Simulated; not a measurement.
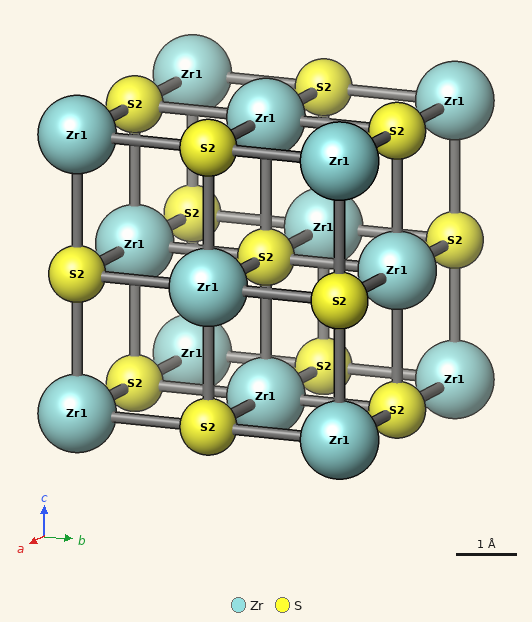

The structure as given in the input (ball-and-stick view of the cell 4 times as large as that of the calculation, set on its symmetry axes, seen slightly off an axis; atoms are numbered from 1 in the order of the input).

ZrS: single-point calculation

- system: ZrS (2 atoms in the cell)
- method: DFT LDA, scalar-relativistic, plane waves, PAW, PAW set soft_1, no spin polarisation

The structure derives from an entry of the Crystallography Open Database. Figures and captions count atoms from 1; the log counts them from 0 in places.

## What the program printed
```
Warning: [file] the record states the generating functional pbe (its physics header spells it `PBE`), which answers neither for hamiltonian.xc's functional nor for the lda family's — results may be inconsistent (PPs are generated against a specific XC)
Warning: [file] the record states the generating functional pbe (its physics header spells it `PBE`), which answers neither for hamiltonian.xc's functional nor for the lda family's — results may be inconsistent (PPs are generated against a specific XC)
Engine: dft, x86_64-unknown-linux-gnu
Pseudopotentials: kind: paw
Pseudopotential: Zr, paw, valence charge 12, recommended cutoff 420 eV (normal), [file]
Pseudopotential: S, paw, valence charge 6, recommended cutoff 420 eV (normal), [file]
Functional definition: SPW92
  exchange = slater_x
  correlation = pw_c
Crystal: 2 atoms, lattice volume = 28.422 Å³
Basis set: ecut = 420 eV, 537 PW (Γ)
Bands: 13, of which v1, the nominal top of the filled ones, is band 9 counted from 1 (8 counted from 0)
Symmetry: 48 space group operations
Space group: Fm-3m (ITA 225), of the structure as read, at distance tolerance 3.1e-5 Å
k-points: 145 of 4096
Non-local potential: Zr, projectors of the file, l = 0: 3, l = 1: 2, l = 2: 2, l = 3: 1
Non-local potential: S, projectors of the file, l = 0: 2, l = 1: 2, l = 2: 1
PAW form: soft (Blöchl's): semilocal exchange-correlation on the pseudo side does not see the compensation charge
PAW frozen core: Zr, regenerated for the run's functional, and the local potential with it (the file was generated under x = pbe(κ = 0.804, μ = 0.2195149727645171), c = pbe(β = 0.06672455060314922))
PAW frozen core: S, regenerated for the run's functional, and the local potential with it (the file was generated under x = pbe(κ = 0.804, μ = 0.2195149727645171), c = pbe(β = 0.06672455060314922))
PAW one-centre angular grid: Zr, 590 points (default); XC on 64 Gauss nodes
PAW one-centre angular grid: S, 110 points (default); XC on 64 Gauss nodes
Initial density: superposition of atomic densities (chi_scale 0.1, normalization cell, long waves kept (reshape's long-wave potential 0.00 eV rms))
Initial wavefunctions: pseudopotential atomic-orbital guess
Functional: x = slater, c = lda
SCF iter   1: F=—  HF=-4949.705140 eV  |F-HF|=—  |Δ(HF+E_count)|=         —  Δρ=2.56e-2  dr2=1.94e-1  ethr=3.10e-3  ⟨swp⟩=5.8  Hψ=26269  notcnv=0  defer=9
automatic band count: the SCF goes on with 17 bands, as 13 were too few: the levels above may hold too much charge
preconditioner: auto → none  [metal: Δε(μ)=0.028 eV  Ē_g=13.128 eV  σ=0.150 eV  W_gap=0.10  n_scr=8 (ndim 8)  ℏωp=22.0 eV  f_vac=0.000  D(μ)=0.80/eV (n_scr^D=8)  sad-step TF]
SCF iter   2: F=—  HF=-4949.671663 eV  |F-HF|=—  |Δ(HF+E_count)|=   3.35e-2  Δρ=1.58e-2  dr2=8.45e-2  ethr=1.08e-3  ⟨swp⟩=1.1  Hψ=3646  notcnv=0  defer=9
SCF iter   3: F=—  HF=-4949.643540 eV  |F-HF|=—  |Δ(HF+E_count)|=   2.81e-2  Δρ=1.95e-3  dr2=1.34e-3  ethr=4.70e-4  ⟨swp⟩=2.6  Hψ=3673  notcnv=0  defer=9
SCF iter   4: F=—  HF=-4949.643066 eV  |F-HF|=—  |Δ(HF+E_count)|=   4.74e-4  Δρ=5.85e-4  dr2=7.23e-5  ethr=7.47e-6  ⟨swp⟩=2.2  Hψ=3489  notcnv=0  defer=9
SCF iter   5: F=—  HF=-4949.643037 eV  |F-HF|=—  |Δ(HF+E_count)|=   2.89e-5  Δρ=8.23e-5  dr2=1.18e-6  ethr=4.02e-7  ⟨swp⟩=2.1  Hψ=3594  notcnv=0  defer=99
SCF iter   6: F=-4949.643037 eV  HF=-4949.643037 eV  |F-HF|=1.41e-8  |Δ(HF+E_count)|=   4.81e-7  Δρ=1.27e-5  dr2=2.78e-8  ethr=5.56e-10  ⟨swp⟩=14.2  Hψ=18675  notcnv=0
SCF 1 converged in 6 iterations: F = -4949.643037 eV  dr2 = 2.78e-8
  greatest PAW one-centre occupation: 0.994 electrons in one spin orbital (limit 2), on the Zr atom at site 0 (counted from 0), in its partial waves of l = 0
```

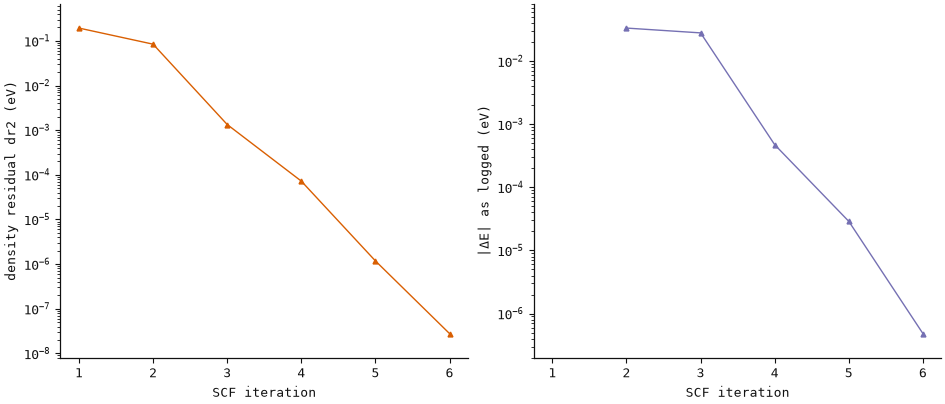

Convergence of the self-consistent field: density residual dr2 and size of the energy change against the SCF iteration. The residual falls at every step.

```
SCF converged after 6 iterations
Free energy (F): -4949.643037 eV
Harris-Foulkes:  -4949.643037 eV  (|F-HF|=1.41e-8)
Internal energy: -4949.634041 eV  (E = F + TS)
E sigma→0 (E₀):  -4949.638539 eV
Entropy (-TS):   -0.008996 eV (-4.498 meV/atom)
Fermi energy:    18.602208 eV
--- Per-component energies (eV) ---
  E_band       = -1.833650
  E_kinetic    = 442.887778
  E_local      = -548.485052  (includes V_loc(G=0)·N_el)
  E_nonlocal   = 115.455394
  E_hartree    = 186.693236
  E_xc         = -249.919460
  E_vxc        = -276.048580  (∫ρ·V_xc dr)
  E_paw        = -3437.027458  (= ΣΔE_a)
  E_vpaw       = -109.033216  (= ΣTr[D̂ρ^β])
  E_aug_tail   = -0.000025  (compensation charges beyond the density's cutoff)
  E_ewald      = -1459.762053
  E_core_change = 0.523598  (= ΣΔE_core)
  E_smearing   = -0.008996  (= −TS)
  E_closure    = 0.000000  (closes the sum)
  Σ components = -4949.643037   (vs F -4949.643037, Δ=0.00e0)
--- Forces (eV/Å), atoms counted from 1 ---
  atom   1  Zr    -0.00000000    -0.00000000     0.00000000
  atom   2  S      0.00000000    -0.00000000     0.00000000
  max |Σ_I F_I| component: 2.96e-30 eV/Å
--- Stress (GPa, compression-positive) ---
       39.738747      -0.000000       0.000000
       -0.000000      39.738747       0.000000
        0.000000       0.000000      39.738747
  P = ⅓ Tr σ = 39.7387 GPa (397.387 kbar)
--- Band table (eV; the first three rows and the last of 145) ---
  k-point 0: bands = ["-30.7103", "-8.7233", "-8.7233", "-8.7233", "1.7598", "15.1784", "15.1784", "15.1784", "16.6231", "16.6231", "16.6231", "17.5831", "17.5831", "22.7543", "25.8387", "33.2138", "33.2138"]
  k-point 1: bands = ["-30.7070", "-8.7624", "-8.7261", "-8.7261", "1.8460", "14.7168", "14.7940", "14.7940", "16.7615", "16.7615", "16.8807", "18.0329", "18.0329", "22.9994", "26.0800", "32.7878", "32.9603"]
  k-point 2: bands = ["-30.6975", "-8.8715", "-8.7338", "-8.7338", "2.0942", "13.8036", "14.0883", "14.0883", "17.0648", "17.0648", "17.2656", "19.0419", "19.0419", "23.6492", "26.7504", "31.8134", "32.2099"]
  k-point 144: bands = ["-30.5946", "-9.2107", "-9.2107", "-9.0549", "3.3654", "11.7119", "12.3128", "12.3128", "18.6847", "18.6847", "21.1443", "22.0058", "22.2956", "28.5229", "28.5229", "29.2490", "29.4282"]
```

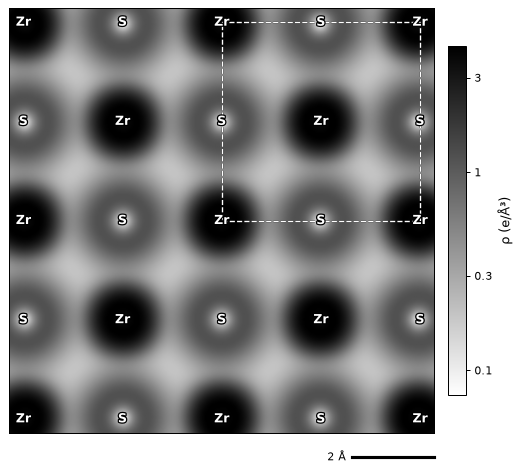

Valence electron density on the (100) plane of the conventional cell. Atoms in the plane: Zr and S. Zr–S (2.42 Å): ρ is about 0.49 e/Å³ halfway. Away from the nuclei the density in this plane falls to 0.19 e/Å³ at its lowest. The fields are those of the smooth PAW valence density.

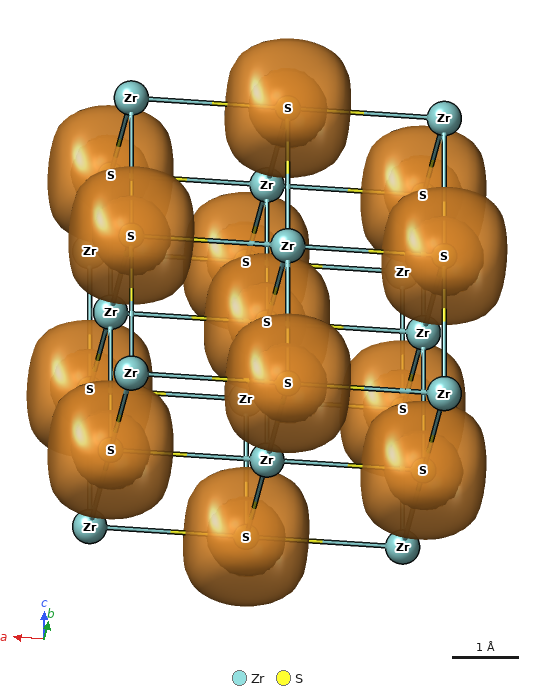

Isosurface of the ELF at 0.7 (orange), seen at an oblique angle. Core shells and regions of very low density are left out. Sticks mark near contacts. The outline is the cell set on symmetry axes. Values along the shortest contacts: Zr–S (2.42 Å): the ELF is about 0.25 at the midpoint (a polar contact without a shared pair, in a metal).

The run was set up as follows.

## Input file
```yaml
crystal:
  lattice:
    - [0.0, 2.4221900353, 2.4221900353]
    - [2.4221900353, 0.0, 2.4221900353]
    - [2.4221900353, 2.4221900353, 0.0]
  atoms:
    - { symbol: Zr, position: [0.0, 0.0, 0.0] }
    - { symbol: S, position: [0.5, 0.5, 0.5] }
basis:
  ecutwfc: 420
kpoints:
  mp_grid: { grid: [16, 16, 16] }
hamiltonian:
  xc: lda
  pseudopotentials: { kind: paw, paw: { folder: soft_1 } }
scf:
  occupations: { method: gaussian, width: 0.15 }
output:
  forces: true
  stress: true
  eigenvalues: true
  write_density: true
  write_potential: true
  elf: true
  volumetric_format: npy
```

Launch command:
```bash
dft run input.yaml --threads 1 --pin off --max-ram 2048MiB --backend cpu --events-out ev --progress --plain --runs-dir out
```

## Results in brief

- outcome: converged
- space group (tolerance 0.01 Å): Fm-3m (225)
- electrons treated: 18
- free energy: −4949.6430 eV
- Fermi energy: 18.602 eV
- gap on the k-point mesh: none (metallic)
- pressure: 39.74 GPa
- largest force (length of the vector): under 0.001 eV/Å
- hardware: 1 thread of Intel Xeon @ 2.50GHz (Skylake/Cascade Lake), 12 GiB of memory available, shared host
- wall time: 8 s
- peak memory: 0.4 GiB

## Notes

Warnings of the run: the PAW datasets were made with another functional. The cell is under a pressure of 40 GPa at this level, so it is not at its equilibrium volume.
